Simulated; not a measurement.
# Screening in NaTaO3 (Pnma)

How strongly does NaTaO3 (Pnma) screen? Routes: perturbation theory, a sum over states and the RPA step of G0W0.

Main program and level: unnamed code; linear response on LDA, plane waves, PAW.

**1. The structure**

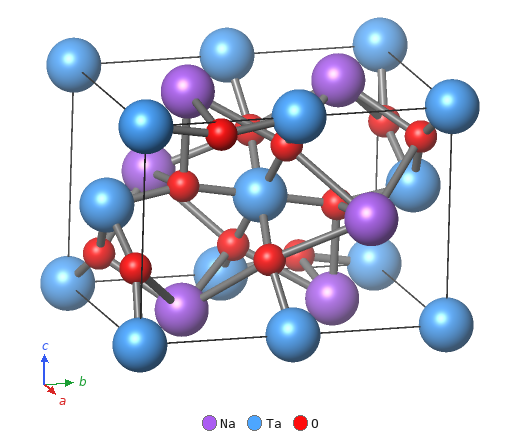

The starting structure, seen slightly off an axis (sodium purple, tantalum blue, oxygen red). Bonds to atoms that aren't drawn are left out. Some periodic images of atoms are drawn too.

The cell and positions come from the Crystallography Open Database and are kept as given unless a step says otherwise. Spin-orbit coupling is left out unless a step names it. The default PAW set here is soft_2. Its files were made with PBE.

**2. Response to a homogeneous field**

The response to a uniform field gives ε∞, a yardstick for the screening that GW builds on its mesh.

This step: dielectric response by perturbation theory, LDA, plane waves, PAW.

File input.yaml:

```yaml
crystal:
  lattice:
    - [5.5212, 0.0, 0.0]
    - [0.0, 7.789, 0.0]
    - [0.0, 0.0, 5.4768]
  atoms:
    - { symbol: Na, position: [0.518, 0.25, 0.0023] }
    - { symbol: Na, position: [0.482, 0.75, 0.9977] }
    - { symbol: Na, position: [0.982, 0.75, 0.5023] }
    - { symbol: Na, position: [0.018, 0.25, 0.4977] }
    - { symbol: Ta, position: [0.0, 0.0, 0.0] }
    - { symbol: Ta, position: [0.0, 0.5, 0.0] }
    - { symbol: Ta, position: [0.5, 0.0, 0.5] }
    - { symbol: Ta, position: [0.5, 0.5, 0.5] }
    - { symbol: O, position: [0.9899, 0.25, 0.9384] }
    - { symbol: O, position: [0.0101, 0.75, 0.0616] }
    - { symbol: O, position: [0.5101, 0.75, 0.4384] }
    - { symbol: O, position: [0.4899, 0.25, 0.5616] }
    - { symbol: O, position: [0.2845, 0.031, 0.2143] }
    - { symbol: O, position: [0.7155, 0.531, 0.7857] }
    - { symbol: O, position: [0.2155, 0.969, 0.7143] }
    - { symbol: O, position: [0.7845, 0.469, 0.2857] }
    - { symbol: O, position: [0.7155, 0.969, 0.7857] }
    - { symbol: O, position: [0.2845, 0.469, 0.2143] }
    - { symbol: O, position: [0.7845, 0.031, 0.2857] }
    - { symbol: O, position: [0.2155, 0.531, 0.7143] }
kpoints:
  mp_grid: { grid: [4, 4, 4] }
hamiltonian:
  xc: lda
scf:
  occupations: { method: fixed }
dielectric: {}
```

Command:

```sh
dft run input.yaml --threads 24 --pin off --max-ram 82944MiB --backend cuda --events-out ev --progress --plain --runs-dir out --devices 1 --max-vram 78GiB
```

Numbers of over 12 decimals in the logs are rounded to 6 here.

Log:

```text
GPUs: using 1 of 1 available (devices: 1).
Engine: dft, aarch64-unknown-linux-gnu
Pseudopotentials: kind: paw
Pseudopotential: Na, paw, valence charge 9, recommended cutoff 420 eV (normal), Na.paw
Pseudopotential: Ta, paw, valence charge 13, recommended cutoff 420 eV (normal), Ta.paw
Pseudopotential: O, paw, valence charge 6, recommended cutoff 420 eV (normal), O.paw
Functional definition: SPW92
  exchange = slater_x
  correlation = pw_c
concurrent solve slots: 18 of 24 are kept, ahead of what memory takes: no pass of the eigensolver takes more rounds on 18
[...]
Crystal: 20 atoms, lattice volume = 235.528 Å³
Basis set: ecut = 420 eV, 4555 PW (Γ), exchange–correlation on 80×108×80 points (8 copies of the dense FFT grid, shifted against one another)
Bands: 100, of which v1, the nominal top of the filled ones, is band 80 counted from 1 (79 counted from 0)
Symmetry: 8 space group operations
k-points: 36 of 64 (irreducible under 1 space group operation, time reversal used)
Non-local potential: Na, projectors of the file, l = 0: 3, l = 1: 2, l = 2: 1
Non-local potential: Ta, projectors of the file, l = 0: 3, l = 1: 2, l = 2: 2, l = 3: 1
Non-local potential: O, projectors of the file, l = 0: 2, l = 1: 2, l = 2: 1
PAW form: soft (Blöchl's): semilocal exchange-correlation on the pseudo side does not see the compensation charge
PAW frozen core: Na, regenerated for the run's functional, and the local potential with it (the file was generated under x = pbe(κ = 0.804, μ = 0.219515), c = pbe(β = 0.066725))
PAW frozen core: Ta, regenerated for the run's functional, and the local potential with it (the file was generated under x = pbe(κ = 0.804, μ = 0.219515), c = pbe(β = 0.066725))
PAW frozen core: O, regenerated for the run's functional, and the local potential with it (the file was generated under x = pbe(κ = 0.804, μ = 0.219515), c = pbe(β = 0.066725))
PAW one-centre angular grid: Na, 110 points (default); XC on 64 Gauss nodes
PAW one-centre angular grid: Ta, 590 points (default); XC on 64 Gauss nodes
PAW one-centre angular grid: O, 110 points (default); XC on 64 Gauss nodes
Initial density: superposition of atomic densities (neutral atoms: chi_scale 0, normalization atom), corrected by the library's trained network
Initial wavefunctions: pseudopotential atomic-orbital guess
[...]
Functional: x = slater, c = lda
SCF iter   1: F=—  HF=-51284.306494 eV  |F-HF|=—  |Δ(HF+E_count)|=         —  Δρ=2.07e-2  dr2=9.48e-1  ethr=1.77e-3  ⟨swp⟩=4.5  Hψ=12315  notcnv=0  defer=606
preconditioner: auto → Resta (q_TF=auto, 2.558 Å⁻¹)  ε∞=4.1  [insulator: Δε(μ)=2.254 eV  Ē_g=15.060 eV  n_scr=62 (ndim 8)  ℏωp=26.5 eV  f_vac=0.021  ε∞_Penn≈4.1]
SCF iter   2: F=—  HF=-51284.085317 eV  |F-HF|=—  |Δ(HF+E_count)|=   2.21e-1  Δρ=6.88e-3  dr2=5.70e-2  ethr=5.93e-4  ⟨swp⟩=2.0  Hψ=5719  notcnv=0  defer=602
[...]
SCF iter  10: F=-51284.068308 eV  HF=-51284.068308 eV  |F-HF|=7.28e-12  |Δ(HF+E_count)|=  2.69e-10  Δρ=1.16e-7  dr2=2.74e-11  ethr=1.00e-12  ⟨swp⟩=11.4  Hψ=14469  notcnv=0
SCF 1 converged in 10 iterations: F = -51284.068308 eV  dr2 = 2.74e-11
  greatest PAW one-centre occupation: 1.000 electrons in one spin orbital (limit 2), on the Ta atom at site 7 (counted from 0), in its partial waves of l = 0
the response reads at least the filled bands of the reference SCF and the lowest empty band at each k-point, and that SCF's band table does not vouch for those bands. The notice of the band table in this run's record says why
[...]
DFPT response loops at Γ: preconditioner auto → Resta (q_TF=auto, 2.558 Å⁻¹)  ε∞=4.8 (no band partly filled); β = 1.00, the filter's whole step (`scf.mixing.beta` (0.50) is not read by the response loops at its default; to damp them type it under 1.00, their step now; it binds the ground state too); Broyden in place of MSR1
── the response to a field inside a basis, on 8×6×8 k-points: an SCF that follows is theirs, and a resumed run solves both again ──
[...]
Bands: 81, of which v1, the nominal top of the filled ones, is band 80 counted from 1 (79 counted from 0)
k-points: 48 of 384
[...]
Eigensolver: Dense (48 Hₖ)
[...]
SCF 1 converged in 5 iterations: F = -51283.886010 eV  dr2 = 3.41e-8
[...]
SCF converged after 10 iterations
[...]
k-point 35: bands = ["-59.5842", "-59.5842", "-59.5842", "-59.5842", "-41.0451", "-41.0451", "-41.0451", "-41.0451", "-26.2580", "-26.2580", "-26.2580", "-26.2580", "-26.2036", "-26.2036", "-26.2036", "-26.2036", "-26.1433", "-26.1433", "-26.1433", "-26.1433", "-13.6003", "-13.6003", "-13.6003", "-13.6003", "-13.5734", "-13.5734", "-13.5734", "-13.5734", "-13.5589", "-13.5589", "-13.5589", "-13.5589", "-9.1819", "- [...]
--- Dielectric response (ions clamped): 3 representative field directions + reference, inside a basis on a mesh of 384 k-points (Σ response iterations 15) ---
  ε∞ (high-frequency dielectric tensor):
        5.329395     0.000000     0.000000
        0.000000     5.295535     0.000000
        0.000000     0.000000     5.261874
  Born effective charges Z* (e; rows j = field, columns β = displacement):
    site 0:
         1.10150    0.00000   -0.05755
         0.00000    1.10124    0.00000
        -0.03916    0.00000    1.09136
    site 1:
         1.10150    0.00000   -0.05755
         0.00000    1.10124    0.00000
        -0.03916    0.00000    1.09136
    site 2:
         1.10150    0.00000    0.05755
         0.00000    1.10124    0.00000
         0.03916    0.00000    1.09136
    site 3:
         1.10150    0.00000    0.05755
         0.00000    1.10124    0.00000
         0.03916    0.00000    1.09136
    site 4:
         8.44078    0.00418   -0.73899
        -0.15359    8.41207   -0.90307
         0.75115    0.92533    8.34400
    site 5:
         8.44078   -0.00418   -0.73899
         0.15359    8.41207    0.90307
         0.75115   -0.92533    8.34400
    site 6:
         8.44078    0.00418    0.73899
        -0.15359    8.41207    0.90307
        -0.75115   -0.92533    8.34400
    site 7:
         8.44078   -0.00418    0.73899
         0.15359    8.41207   -0.90307
        -0.75115    0.92533    8.34400
    site 8:
        -1.55920   -0.00000    0.11445
        -0.00000   -6.32673    0.00000
        -0.11082    0.00000   -1.61189
    site 9:
        -1.55920    0.00000    0.11445
         0.00000   -6.32673    0.00000
        -0.11082    0.00000   -1.61189
    site 10:
        -1.55920   -0.00000   -0.11445
        -0.00000   -6.32673    0.00000
         0.11082    0.00000   -1.61189
    site 11:
        -1.55920   -0.00000   -0.11445
        -0.00000   -6.32673    0.00000
         0.11082    0.00000   -1.61189
    site 12:
        -3.99154   -0.02605   -2.37816
[...]
site 13:
[...]
site 14:
[...]
site 15:
[...]
site 16:
        -3.99154   -0.02605   -2.37816
        -0.01190   -1.59329    0.01637
        -2.33785    0.00609   -3.91173
    site 17:
        -3.99154    0.02605   -2.37816
         0.01190   -1.59329   -0.01637
        -2.33785   -0.00609   -3.91173
    site 18:
        -3.99154   -0.02605    2.37816
        -0.01190   -1.59329   -0.01637
         2.33785   -0.00609   -3.91173
    site 19:
        -3.99154    0.02605    2.37816
         0.01190   -1.59329    0.01637
         2.33785    0.00609   -3.91173
  Z* charge neutrality: 7.313e-3 e pre-enforcement
  solved inside a basis spanned on kpoints, on 8×6×8 k-points, taken by the longest dipole's decay: ε∞ is read to err by 1.6e-2, Z* by 8.1e-2 e (field_mesh: kpoints solves on kpoints); Z* is corrected for what the basis lacks
```

The job ended after 12 s (1 × NVIDIA GB200 (shared by 2 runs) with 24 threads of Arm Neoverse V2, shared host; peak memory 5.1 GiB; 2.3 min of CPU time).

This step gave:

```
stated error of ε∞ : 0.016
```

One over ε∞ averages 0.19, somewhat under the quarter of exact exchange in PBE0.

High-frequency dielectric tensor:

```
5.33 0.00 0.00
0.00 5.30 0.00
0.00 0.00 5.26
```

Born effective charge (e), principal values of the symmetric part by kind of site:

```
atom  atoms with these values    low  middle   high   mean
 Na1                        4   1.05    1.10   1.15   1.10
 Ta5                        4   8.33    8.36   8.50   8.40
  O9                       12  -6.33   -1.61  -1.56  -3.17
```

In full for O9:

```
-1.56  0.00  0.11
 0.00 -6.33  0.00
-0.11  0.00 -1.61
```

**3. Independent-particle spectrum**

The independent-particle spectrum shows where the oscillator strength lies, before excitons and local fields.

This step: independent-particle optics on LDA, plane waves, PAW.

input.yaml, as its differences from that of step 2:

```diff
@@ -32,2 +32,4 @@
   occupations: { method: fixed }
-dielectric: {}
+  n_extra_bands: 161
+output:
+  optics: { e_range: [0, 25], de: 0.1, sigma: 0.2 }
```

Log:

```text
[...]
GPUs: using 1 of 1 available (devices: 1).
[...]
Crystal: 20 atoms, lattice volume = 235.528 Å³
Basis set: ecut = 420 eV, 4555 PW (Γ)
Bands: 241, of which v1, the nominal top of the filled ones, is band 80 counted from 1 (79 counted from 0)
Symmetry: 8 space group operations
[...]
k-points: 27 of 64
[...]
SCF iter   1: F=—  HF=-51284.304699 eV  |F-HF|=—  |Δ(HF+E_count)|=         —  Δρ=2.06e-2  dr2=9.43e-1  ethr=1.77e-3  ⟨swp⟩=4.0  Hψ=22581  notcnv=0  defer=4212
[...]
SCF iter   6: F=—  HF=-51284.068300 eV  |F-HF|=—  |Δ(HF+E_count)|=   5.46e-4  Δρ=6.85e-5  dr2=9.50e-6  ethr=8.61e-9  ⟨swp⟩=2.0  Hψ=3618  notcnv=0  defer=4185
[...]
SCF iter   8: F=—  HF=-51284.068298 eV  |F-HF|=—  |Δ(HF+E_count)|=   9.13e-8  Δρ=2.01e-6  dr2=7.07e-9  ethr=1.86e-10  ⟨swp⟩=2.6  Hψ=3856  notcnv=0  defer=4185
[...]
SCF iter  10: F=-51284.068298 eV  HF=-51284.068298 eV  |F-HF|=7.28e-12  |Δ(HF+E_count)|=  1.46e-11  Δρ=3.19e-8  dr2=1.13e-12  ethr=1.00e-12  ⟨swp⟩=12.2  Hψ=47541  notcnv=0
SCF 1 converged in 10 iterations: F = -51284.068298 eV  dr2 = 1.13e-12
[...]
SCF converged after 10 iterations
[...]
```

It took 18 s on 1 × NVIDIA GB200 (shared by 2 runs) with 24 threads; peak memory 6 GiB.

This step gave:

| Quantity | Value |
| --- | --- |
| ε∞ without local fields (xx, yy, zz) | 5.498, 5.471, 5.457 |
| electrons in the f-sum (xx, yy, zz) | 107.2, 107.1, 107.3 |
| bands in the explicit sum (the static value is completed to all bands) | 241 |

The sum gives ε∞ = 5.50, 5.47 and 5.46 without local fields.

The ε₂ has structure finer than the step of the table below, so its rows give means over 2 eV, whole bins alone (the curve runs from 0 to 25 eV). Peaks (eV: height): xx 6.0: 6.94, 8.8: 3.74, 12.9: 2.97; yy 6.0: 6.77, 10.1: 3.65, 12.9: 3.13; zz 6.1: 6.89, 10.1: 3.78.

Independent particles, no local fields, Gaussian width 0.2 eV. Table of ε₂ by photon energy; means over each step:

```
photon energy (eV)      xx      yy      zz
                 2  0.0245  0.0237  0.0238
                 4    4.69    4.53    4.49
                 6    5.47    5.57    5.56
                 8    2.16    2.20    2.23
                10    3.35    3.33    3.33
                12    2.48    2.47    2.47
                14    1.86    1.89    1.81
                16    1.68    1.60    1.65
                18    1.17    1.25    1.30
                20    1.11    1.18    1.10
                22   0.856   0.817   0.865
                24   0.498   0.511   0.550
```

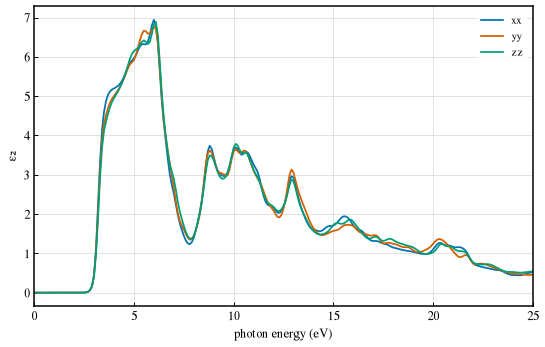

ε₂ against photon energy.

The loss function has structure finer than the step of the table below, so its rows give means over 1 eV, whole bins alone (the curve runs from 0 to 25 eV). Peaks (eV: height): xx 7.3: 0.513, 19.1: 0.820, 22.2: 1.35; yy 7.3: 0.498, 12.1: 0.456, 19.1: 0.820, 23.3: 1.29; zz 7.4: 0.477, 19.4: 0.872, 23.4: 1.29.

Independent particles, no local fields, Gaussian width 0.2 eV. Loss function against photon energy; means over each step:

```
photon energy (eV)      xx      yy      zz
                 2  3.2e-6  2.9e-6  3.1e-6
                 3  0.0139  0.0137  0.0132
                 4  0.0725  0.0695  0.0677
                 5   0.105   0.101   0.102
                 6   0.151   0.151   0.149
                 7   0.392   0.376   0.359
                 8   0.220   0.234   0.252
                 9   0.210   0.211   0.213
                10   0.231   0.233   0.229
                11   0.306   0.312   0.314
                12   0.422   0.422   0.417
                13   0.373   0.347   0.383
                14   0.573   0.581   0.587
                15   0.504   0.560   0.513
                16   0.563   0.568   0.551
                17   0.718   0.662   0.670
                18   0.795   0.742   0.703
                19   0.814   0.784   0.811
                20   0.698   0.675   0.755
                21   0.787   0.911   0.823
                22    1.20    1.14    1.13
                23    1.28    1.25    1.22
                24    1.05    1.11    1.09
```

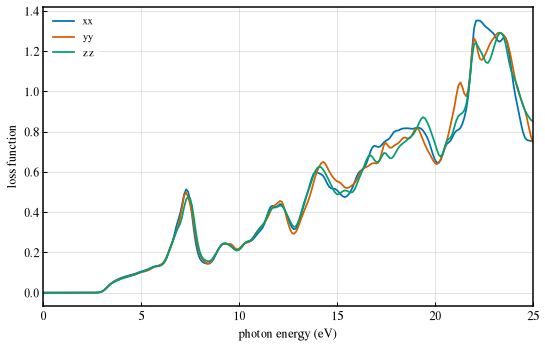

Loss function against photon energy.

Independent particles, no local fields, Gaussian width 0.2 eV. ε₁ against photon energy:

```
photon energy (eV)      xx       yy     zz
                 0    5.45     5.42   5.41
                 1    5.60     5.57   5.56
                 2    6.20     6.15   6.12
                 3    8.91     8.73   8.60
                 4    6.53     6.73   6.85
                 5    4.59     4.81   4.73
                 6    1.62     1.63   1.98
                 7  0.0399  -0.0640  0.107
                 8    2.50     2.35   2.25
                 9    1.84     1.88   1.93
                10    1.89     1.88   1.94
                11   0.501    0.487  0.467
                12   0.564    0.544  0.577
                13   0.368    0.400  0.366
                14   0.336   0.0836  0.262
                15   0.659    0.605  0.748
                16   0.215    0.401  0.339
                17   0.280    0.382  0.427
                18   0.331    0.380  0.355
                19   0.437    0.397  0.329
                20   0.674    0.621  0.572
                21   0.332    0.139  0.285
                22  0.0878    0.187  0.169
                23   0.330    0.304  0.305
                24   0.478    0.449  0.461
                25   0.649    0.637  0.586
```

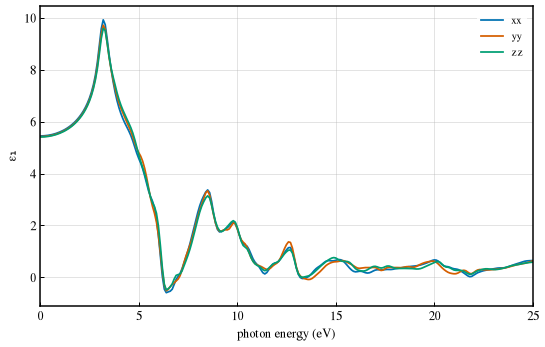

ε₁ against photon energy.

[end of part 1 of 2]

[Paths, hosts, dates, memory and timing lines, banners, echoed tables and standing remarks are left out of the program output.]

[Logs are printed without paths, hosts, clocks, repeated set-up lines and the standing remarks that a program may print on its own settings, such as how far it seeks lower states.]

[Runs of the session that timed out or met a known fault of the program may be left out.]

[Cells called generated may have been cut or substituted from an entry of the Crystallography Open Database or the Materials Project.]

[Hosts, paths, dates, database ids (printed as entryN), source tags and the programs' standing remarks are cut or masked in the printed files.]
